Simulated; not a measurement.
# Li2S, Li15S8 defect cell, Li17S8 defect cell: relaxing cell and atoms, single point and relaxing the atoms, part 3 of 3

The task, for Li2S, Li15S8 defect cell, Li17S8 defect cell: 5 runs in a chain (relaxing cell and atoms, single point and relaxing the atoms).

DFT LDA, scalar-relativistic, plane waves, PAW.

## (6) Relaxing the atoms: Li17S8 defect cell, charge +1

The COD entry's cell or inner coordinates are ideal or old and differ from later refinements, so a difference from it is no clean test against experiment.

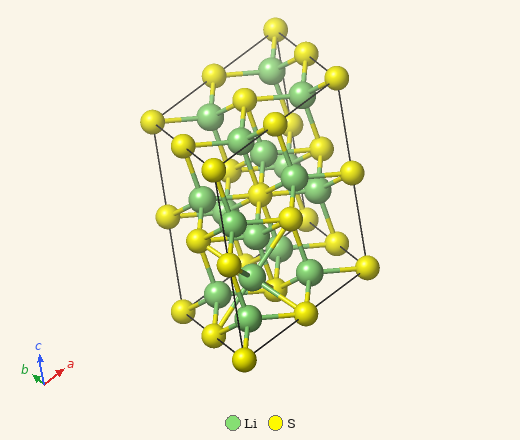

The structure of this step (lithium green, sulfur yellow).

It takes the final geometry of step 3: Li added.

Input file input.yaml:

```yaml
crystal:
  lattice:
    - [0.0, 5.5668785747, 5.5668785747]
    - [5.5668785747, 0.0, 5.5668785747]
    - [5.5668785747, 5.5668785747, 0.0]
  atoms:
    - { symbol: Li, position: [0.125, 0.125, 0.125] }
    - { symbol: Li, position: [0.125, 0.125, 0.625] }
    - { symbol: Li, position: [0.125, 0.625, 0.125] }
    - { symbol: Li, position: [0.125, 0.625, 0.625] }
    - { symbol: Li, position: [0.625, 0.125, 0.125] }
    - { symbol: Li, position: [0.625, 0.125, 0.625] }
    - { symbol: Li, position: [0.625, 0.625, 0.125] }
    - { symbol: Li, position: [0.625, 0.625, 0.625] }
    - { symbol: Li, position: [0.375, 0.375, 0.375] }
    - { symbol: Li, position: [0.375, 0.375, 0.875] }
    - { symbol: Li, position: [0.375, 0.875, 0.375] }
    - { symbol: Li, position: [0.375, 0.875, 0.875] }
    - { symbol: Li, position: [0.875, 0.375, 0.375] }
    - { symbol: Li, position: [0.875, 0.375, 0.875] }
    - { symbol: Li, position: [0.875, 0.875, 0.375] }
    - { symbol: Li, position: [0.875, 0.875, 0.875] }
    - { symbol: S, position: [0.5, 0.0, 0.0] }
    - { symbol: S, position: [0.5, 0.0, 0.5] }
    - { symbol: S, position: [0.5, 0.5, 0.0] }
    - { symbol: S, position: [0.5, 0.5, 0.5] }
    - { symbol: S, position: [0.0, 0.0, 0.0] }
    - { symbol: S, position: [0.0, 0.0, 0.5] }
    - { symbol: S, position: [0.0, 0.5, 0.0] }
    - { symbol: S, position: [0.0, 0.5, 0.5] }
    - { symbol: Li, position: [0.25, 0.25, 0.25] }
total_charge: 1
scf:
  occupations: { method: gaussian, width: 0.02 }
output:
  forces: true
  stress: false
  eigenvalues: true
hamiltonian:
  xc: lda
kpoints:
  mp_grid: { grid: [2, 2, 2] }
relax:
  f_tol: 0.02
  adjacent_minimum: "off"
```

Launch:

```sh
$ dft run input.yaml --threads 4 --pin off --max-ram 12288MiB --backend cpu --events-out ev --progress --plain --runs-dir out
```

Output:

```text
Warning: RAYON_NUM_THREADS=4 ignored (pool sized by the plan → 4); use --threads N
Engine: dft, x86_64-unknown-linux-gnu
Pseudopotentials: kind: paw
Pseudopotential: Li, paw, valence charge 3, recommended cutoff 420 eV (normal), Li.paw
Pseudopotential: S, paw, valence charge 6, recommended cutoff 420 eV (normal), S.paw
Functional definition: SPW92
  exchange = slater_x
  correlation = pw_c
Crystal: 25 atoms, lattice volume = 345.037 Å³
Basis set: ecut = 420 eV, 6735 PW (Γ)
Bands: 74, of which v1, the nominal top of the filled ones, is band 49 counted from 1 (48 counted from 0)
Symmetry: 48 space group operations
Space group: Fm-3m (ITA 225), of the structure as read, at distance tolerance 7.0e-5 Å
k-points: 3 of 8
Non-local potential: Li, projectors of the file, l = 0: 3, l = 1: 2, l = 2: 1
Non-local potential: S, projectors of the file, l = 0: 2, l = 1: 2, l = 2: 2
PAW form: soft (Blöchl's): semilocal exchange-correlation on the pseudo side does not see the compensation charge
PAW frozen core: S, regenerated for the run's functional, and the local potential with it (the file was generated under x = pbe(κ = 0.804, μ = 0.2195149727645171), c = pbe(β = 0.06672455060314922))
PAW one-centre angular grid: Li, 110 points (default); XC on 64 Gauss nodes
PAW one-centre angular grid: S, 110 points (default); XC on 64 Gauss nodes
Initial density: superposition of atomic densities (neutral atoms scaled as one to the charged cell's electrons: chi_scale 0, normalization atom), corrected by the library's trained network
Initial wavefunctions: pseudopotential atomic-orbital guess
Functional: x = slater, c = lda
SCF iter   1: F=—  HF=-10422.739359 eV  |F-HF|=—  |Δ(HF+E_count)|=         —  Δρ=5.16e-3  dr2=1.07e-1  ethr=1.77e-3  ⟨swp⟩=8.3  Hψ=1149  notcnv=0  defer=14
preconditioner: auto → Resta (q_TF=auto, 2.212 Å⁻¹)  ε∞=3.3  [insulator: Δε(μ)=2.875 eV  Ē_g=10.453 eV  σ=0.020 eV  W_gap=1.00  n_scr=58 (ndim 8)  ℏωp=16.0 eV  f_vac=0.000  D(μ)=0.00/eV (n_scr^D=0)  ε∞_Penn≈3.3]
SCF iter   2: F=—  HF=-10422.667281 eV  |F-HF|=—  |Δ(HF+E_count)|=   7.21e-2  Δρ=2.86e-3  dr2=3.29e-2  ethr=1.09e-4  ⟨swp⟩=3.7  Hψ=424  notcnv=0  defer=54
SCF iter   3: F=—  HF=-10422.648899 eV  |F-HF|=—  |Δ(HF+E_count)|=   1.84e-2  Δρ=7.21e-4  dr2=2.53e-3  ethr=3.36e-5  ⟨swp⟩=2.7  Hψ=335  notcnv=0  defer=56
SCF iter   4: F=—  HF=-10422.648358 eV  |F-HF|=—  |Δ(HF+E_count)|=   5.41e-4  Δρ=2.05e-4  dr2=3.32e-4  ethr=2.58e-6  ⟨swp⟩=2.0  Hψ=233  notcnv=0  defer=56
SCF iter   5: F=—  HF=-10422.648320 eV  |F-HF|=—  |Δ(HF+E_count)|=   3.83e-5  Δρ=5.88e-5  dr2=1.85e-5  ethr=3.38e-7  ⟨swp⟩=2.0  Hψ=247  notcnv=0  defer=56
SCF iter   6: F=-10422.648323 eV  HF=-10422.648324 eV  |F-HF|=2.16e-8  |Δ(HF+E_count)|=   3.96e-6  Δρ=1.40e-5  dr2=1.38e-6  ethr=1.02e-8  ⟨swp⟩=14.3  Hψ=1212  notcnv=0
SCF 1 converged in 6 iterations: F = -10422.648323 eV  dr2 = 1.38e-6
relax step   1: F+E_penalty+E_count = -10422.64832349 eV  Δ(F+E_penalty+E_count) = +0.000e0 eV  max|allowed force component| = 6.199e-1 eV/Å  Δτ_max = 0.0000 Å  (6 SCF iters, dr2 threshold 1.00e-5 eV, accepted)
Initial density: handed on by an earlier stage of this run
Initial wavefunctions: those handed on with the density
iter 1 solved again at ethr=2.02e-4 eV; its pass at ethr=3.10e-3 eV (dr2=1.98e-1 eV) is discarded
SCF iter   1: F=—  HF=-10423.185206 eV  |F-HF|=—  |Δ(HF+E_count)|=         —  Δρ=6.21e-3  dr2=1.97e-1  ethr=2.02e-4  ⟨swp⟩=1.3  Hψ=743  notcnv=0  defer=56
preconditioner: auto → Resta (q_TF=auto, 2.212 Å⁻¹)  ε∞=3.3  [insulator: Δε(μ)=3.084 eV  Ē_g=10.504 eV  σ=0.020 eV  W_gap=1.00  n_scr=58 (ndim 8)  ℏωp=16.0 eV  f_vac=0.001  D(μ)=0.00/eV (n_scr^D=0)  ε∞_Penn≈3.3]
SCF iter   2: F=—  HF=-10423.142596 eV  |F-HF|=—  |Δ(HF+E_count)|=   4.26e-2  Δρ=2.91e-3  dr2=2.96e-2  ethr=2.01e-4  ⟨swp⟩=2.3  Hψ=238  notcnv=0  defer=56
SCF iter   3: F=—  HF=-10423.135993 eV  |F-HF|=—  |Δ(HF+E_count)|=   6.60e-3  Δρ=6.92e-4  dr2=2.29e-3  ethr=3.02e-5  ⟨swp⟩=2.3  Hψ=247  notcnv=0  defer=56
SCF iter   4: F=—  HF=-10423.135221 eV  |F-HF|=—  |Δ(HF+E_count)|=   7.73e-4  Δρ=1.16e-4  dr2=4.31e-5  ethr=2.34e-6  ⟨swp⟩=2.0  Hψ=247  notcnv=0  defer=56
SCF iter   5: F=-10423.135214 eV  HF=-10423.135216 eV  |F-HF|=2.07e-6  |Δ(HF+E_count)|=   4.22e-6  Δρ=2.10e-5  dr2=2.75e-6  ethr=2.45e-8  ⟨swp⟩=13.0  Hψ=1194  notcnv=0
SCF 2 converged in 5 iterations: F = -10423.135214 eV  dr2 = 2.75e-6
relax step   2: F+E_penalty+E_count = -10423.13521426 eV  Δ(F+E_penalty+E_count) = -4.869e-1 eV  max|allowed force component| = 6.606e-2 eV/Å  Δτ_max = 0.1176 Å  (5 SCF iters, dr2 threshold 2.40e-5 eV, accepted)
SCF iter   1: F=—  HF=-10423.146289 eV  |F-HF|=—  |Δ(HF+E_count)|=         —  Δρ=9.87e-4  dr2=4.47e-3  ethr=4.26e-5  ⟨swp⟩=3.0  Hψ=399  notcnv=0  defer=56
preconditioner: auto → Resta (q_TF=auto, 2.212 Å⁻¹)  ε∞=3.3  [insulator: Δε(μ)=3.172 eV  Ē_g=10.488 eV  σ=0.020 eV  W_gap=1.00  n_scr=58 (ndim 8)  ℏωp=16.0 eV  f_vac=0.001  D(μ)=0.00/eV (n_scr^D=0)  ε∞_Penn≈3.3]
SCF iter   2: F=—  HF=-10423.145367 eV  |F-HF|=—  |Δ(HF+E_count)|=   9.22e-4  Δρ=4.63e-4  dr2=7.10e-4  ethr=4.56e-6  ⟨swp⟩=1.7  Hψ=276  notcnv=0  defer=56
SCF iter   3: F=—  HF=-10423.145208 eV  |F-HF|=—  |Δ(HF+E_count)|=   1.59e-4  Δρ=1.08e-4  dr2=5.80e-5  ethr=7.24e-7  ⟨swp⟩=2.0  Hψ=213  notcnv=0  defer=56
SCF iter   4: F=—  HF=-10423.145133 eV  |F-HF|=—  |Δ(HF+E_count)|=   7.53e-5  Δρ=2.07e-5  dr2=1.23e-6  ethr=5.91e-8  ⟨swp⟩=2.0  Hψ=226  notcnv=0  defer=56
SCF iter   5: F=—  HF=-10423.145133 eV  |F-HF|=—  |Δ(HF+E_count)|=   1.12e-7  Δρ=4.76e-6  dr2=1.72e-7  ethr=1.02e-10  ⟨swp⟩=11.3  Hψ=1094  notcnv=0
SCF iter   6: F=-10423.145133 eV  HF=-10423.145133 eV  |F-HF|=8.68e-10  |Δ(HF+E_count)|=   4.91e-8  Δρ=9.29e-7  dr2=2.81e-9  ethr=1.02e-10  ⟨swp⟩=4.0  Hψ=525  notcnv=0
SCF 3 converged in 6 iterations: F = -10423.145133 eV  dr2 = 2.81e-9
relax step   3: F+E_penalty+E_count = -10423.14513261 eV  Δ(F+E_penalty+E_count) = -9.918e-3 eV  max|allowed force component| = 1.990e-2 eV/Å  Δτ_max = 0.0184 Å  (6 SCF iters, accepted)
SCF converged after 6 iterations
Free energy (F): -10423.145133 eV
Harris-Foulkes:  -10423.145133 eV  (|F-HF|=8.68e-10)
Internal energy: -10423.145133 eV  (E = F + TS)
E sigma→0 (E₀):  -10423.145133 eV
Fermi energy:    4.419691 eV
--- Per-component energies (eV) ---
  E_band       = -1428.439536
  E_kinetic    = 1248.417711
  E_local      = -2924.260142  (includes V_loc(G=0)·N_el)
  E_nonlocal   = -326.413098
  E_hartree    = 881.392176
  E_xc         = -959.402034
  E_vxc        = -948.869879  (∫ρ·V_xc dr)
  E_paw        = -4866.417004  (= ΣΔE_a)
  E_vpaw       = -240.098856  (= ΣTr[D̂ρ^β])
  E_aug_tail   = 0.000266  (compensation charges beyond the density's cutoff)
  E_ewald      = -3477.688587
  E_core_change = 1.225580  (= ΣΔE_core)
  E_smearing   = -0.000000  (= −TS)
  E_closure    = 0.000000  (closes the sum)
  E_deformation_potential = 13.443156  (in the stress; not in F)
  Σ components = -10423.145133   (vs F -10423.145133, Δ=0.00e0)
--- Forces (eV/Å), atoms counted from 1 ---
  atom   1  Li    -0.00331033    -0.00331033    -0.00331033
  atom   2  Li     0.00331033     0.00331033    -0.00331033
  atom   3  Li     0.00331033    -0.00331033     0.00331033
  atom   4  Li     0.00438494    -0.00438494    -0.00438494
  atom   5  Li    -0.00331033     0.00331033     0.00331033
  atom   6  Li    -0.00438494     0.00438494    -0.00438494
  atom   7  Li    -0.00438494    -0.00438494     0.00438494
  atom   8  Li     0.00438494     0.00438494     0.00438494
  atom   9  Li     0.00331033     0.00331033     0.00331033
  atom  10  Li    -0.00331033    -0.00331033     0.00331033
  atom  11  Li    -0.00331033     0.00331033    -0.00331033
  atom  12  Li    -0.00438494     0.00438494     0.00438494
  atom  13  Li     0.00331033    -0.00331033    -0.00331033
  atom  14  Li     0.00438494    -0.00438494     0.00438494
  atom  15  Li     0.00438494     0.00438494    -0.00438494
  atom  16  Li    -0.00438494    -0.00438494    -0.00438494
  atom  17  S     -0.01990499     0.00000000     0.00000000
  atom  18  S      0.00000000     0.01990499     0.00000000
  atom  19  S      0.00000000    -0.00000000     0.01990499
  atom  20  S      0.00000000     0.00000000     0.00000000
  atom  21  S     -0.00000000     0.00000000     0.00000000
  atom  22  S      0.00000000    -0.00000000    -0.01990499
  atom  23  S     -0.00000000    -0.01990499    -0.00000000
  atom  24  S      0.01990499    -0.00000000     0.00000000
  atom  25  Li     0.00000000     0.00000000    -0.00000000
  max |Σ_I F_I| component: 2.78e-17 eV/Å
--- Band table (eV) ---
  k-point 0: bands = ["-41.2267", "-40.2091", "-40.1960", "-40.1960", "-40.1960", "-40.1859", "-40.1859", "-40.1859", "-40.1783", "-40.0093", "-40.0042", "-40.0042", "-40.0042", "-39.9972", "-39.9972", "-39.9972", "-39.9898", "-8.3345", "-7.8646", "-7.8441", "-7.8441", "-7.8441", "-7.7532", "-7.6721", "-7.6721", "-0.4965", "-0.2551", "-0.2551", "-0.2551", "0.3945", "0.3945", "0.3945", "1.1048", "1.1048", "1.1048", "1.3292", "1.3292", "1.3292", "2.2048", "2.2048", "2.2048", "2.2305", "2.2305", "2.3546", "2.3546", "2.3546", "2.8359", "2.8359", "2.8359", "6.0035", "6.0035", "6.0469", "7.3347", "8.2016", "8.2016", "8.2016", "8.8408", "8.8408", "8.8408", "9.1589", "9.1589", "9.2744", "9.2744", "9.2744", "9.3253", "9.3976", "9.3976", "9.3976", "9.8845", "9.8845", "9.8845", "11.5143", "11.5143", "11.5143"]
  k-point 1: bands = ["-41.2267", "-40.2074", "-40.1979", "-40.1961", "-40.1961", "-40.1875", "-40.1859", "-40.1859", "-40.1766", "-40.0100", "-40.0042", "-40.0042", "-40.0035", "-39.9972", "-39.9972", "-39.9966", "-39.9904", "-8.1467", "-8.0760", "-7.8193", "-7.7931", "-7.7931", "-7.7929", "-7.7275", "-7.7275", "-0.0180", "0.0730", "0.2620", "0.2620", "0.2927", "0.2927", "0.8988", "1.0542", "1.0640", "1.0640", "1.4132", "1.4275", "1.4842", "1.4842", "1.6661", "1.6661", "1.6841", "1.6841", "1.7219", "1.8389", "2.5058", "2.5058", "2.5471", "2.5471", "6.8924", "7.6001", "7.6001", "7.7375", "7.7375", "8.0568", "8.3583", "8.3796", "9.1228", "9.1228", "9.4691", "9.4691", "9.9695", "10.2764", "10.2764", "10.4049", "10.6851", "10.8024", "10.8024", "10.8408", "10.8408", "10.9052", "10.9661", "10.9661", "11.1565"]
  k-point 2: bands = ["-41.2267", "-40.2067", "-40.1984", "-40.1961", "-40.1961", "-40.1881", "-40.1858", "-40.1858", "-40.1760", "-40.0102", "-40.0042", "-40.0042", "-40.0033", "-39.9972", "-39.9972", "-39.9964", "-39.9906", "-8.0705", "-8.0303", "-7.8781", "-7.8584", "-7.8584", "-7.8221", "-7.7173", "-7.6567", "0.1328", "0.3859", "0.4030", "0.4030", "0.6295", "0.6295", "0.8438", "0.8929", "0.8929", "0.9199", "0.9538", "1.3119", "1.3504", "1.3504", "1.3838", "1.5164", "1.8879", "1.8879", "1.9302", "1.9302", "2.1899", "2.2331", "2.2331", "2.3068", "7.5692", "7.5916", "8.2063", "8.2685", "8.3882", "8.3882", "8.6781", "9.1681", "9.2650", "9.3496", "9.5130", "9.6364", "9.6364", "9.9840", "10.0987", "10.1612", "10.6394", "10.6394", "10.7476", "10.7476", "10.8069", "10.8069", "10.8349", "10.8349", "11.0175"]
--- Relaxed structure (3 steps of the walk, 3 accepted, 0 SCFs on fresh bases) ---
  F+E_penalty+E_count = -10423.14513261 eV   max|allowed force component| = 1.990e-2 eV/Å
  atoms:
    - { symbol: Li, position: [0.11910483750477568, 0.11910483750477568, 0.11910483750477568] }
    - { symbol: Li, position: [0.11910483750477568, 0.11910483750477568, 0.6426854874856729] }
    - { symbol: Li, position: [0.11910483750477568, 0.6426854874856729, 0.11910483750477568] }
    - { symbol: Li, position: [0.125124466752642, 0.6249585110824527, 0.6249585110824527] }
    - { symbol: Li, position: [0.6426854874856729, 0.11910483750477568, 0.11910483750477568] }
    - { symbol: Li, position: [0.6249585110824527, 0.125124466752642, 0.6249585110824527] }
    - { symbol: Li, position: [0.6249585110824527, 0.6249585110824527, 0.125124466752642] }
    - { symbol: Li, position: [0.6249585110824527, 0.6249585110824527, 0.6249585110824527] }
    - { symbol: Li, position: [0.3808951624952243, 0.3808951624952243, 0.3808951624952243] }
    - { symbol: Li, position: [0.3808951624952243, 0.3808951624952243, 0.8573145125143273] }
    - { symbol: Li, position: [0.3808951624952243, 0.8573145125143273, 0.38089516249522437] }
    - { symbol: Li, position: [0.374875533247358, 0.8750414889175474, 0.8750414889175473] }
    - { symbol: Li, position: [0.8573145125143273, 0.3808951624952243, 0.38089516249522437] }
    - { symbol: Li, position: [0.8750414889175474, 0.374875533247358, 0.8750414889175473] }
    - { symbol: Li, position: [0.8750414889175474, 0.8750414889175474, 0.374875533247358] }
    - { symbol: Li, position: [0.8750414889175474, 0.8750414889175474, 0.8750414889175474] }
    - { symbol: S, position: [0.49335740335352, 0.006642596646479981, 0.006642596646479981] }
    - { symbol: S, position: [0.4933574033535201, 0.006642596646479926, 0.4933574033535201] }
    - { symbol: S, position: [0.4933574033535201, 0.4933574033535201, 0.006642596646479926] }
    - { symbol: S, position: [0.5, 0.5, 0.5] }
    - { symbol: S, position: [4.175642465731688e-19, -2.4929208750636845e-20, -5.048164772003971e-19] }
    - { symbol: S, position: [0.006642596646479985, 0.006642596646479985, 0.49335740335352] }
    - { symbol: S, position: [0.006642596646479981, 0.49335740335352, 0.006642596646479981] }
    - { symbol: S, position: [0.006642596646479926, 0.4933574033535201, 0.4933574033535201] }
    - { symbol: Li, position: [0.25, 0.25, 0.25] }
```

Wall time 6.3 s (4 threads of Intel Xeon Platinum 8259CL at 2.50GHz (Skylake/Cascade Lake), shared host); peak memory 0.76 GiB.

Relaxation path:

| step | E - E(step 1) (eV/cell) | largest force component (eV/Å) |
| --- | --- | --- |
| 1 | 0.0000 | 0.6199 |
| 2 | -0.4869 | 0.0661 |
| 3 | -0.4968 | 0.0199 |

Step 1 is the start.

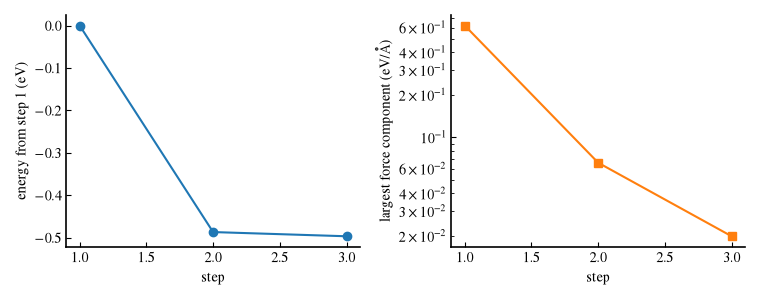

Energy and largest force along the relaxation.

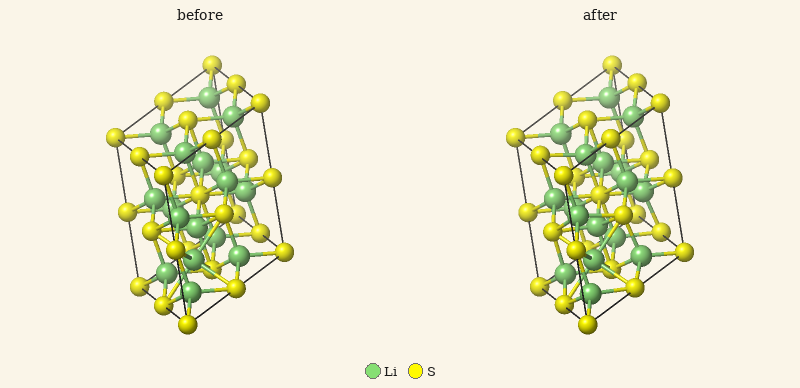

Before and after, at one scale. The change is too small to see at this scale.

## (7) The runs side by side

The summary covers parts 1 to 3.

| step | system | set | k mesh | energy above the lowest (eV) | gap on the mesh (eV) | time |
| --- | --- | --- | --- | --- | --- | --- |
| 2 | Li2S | A | 8×8×8 | n/a | 3.12 | 2.8 s |
| 3 | Li2S | B | 2×2×2 | n/a | 3.11 | 1.7 s |
| 4 | Li15S8 defect cell | C | 2×2×2 | 0.000 | 3.08 | 6.1 s |
| 5 | Li15S8 defect cell | C | 2×2×2 | 0.403 | 2.91 | 11 s |
| 6 | Li17S8 defect cell | D | 2×2×2 | n/a | 3.17 | 6.3 s |

Energies compare only among runs of one formula, size, charge, level and basis; each such set counts from its lowest member. The letters name the sets, whose settings differ as the inputs show.

```
                           quantity                                                                      value
relaxed cell, step 2 (conventional)  a = 5.567 Å, b = 5.567 Å, c = 5.567 Å, α = 90.00°, β = 90.00°, γ = 90.00°
```

The values hold for the settings typed; their convergence was not tested in this session.
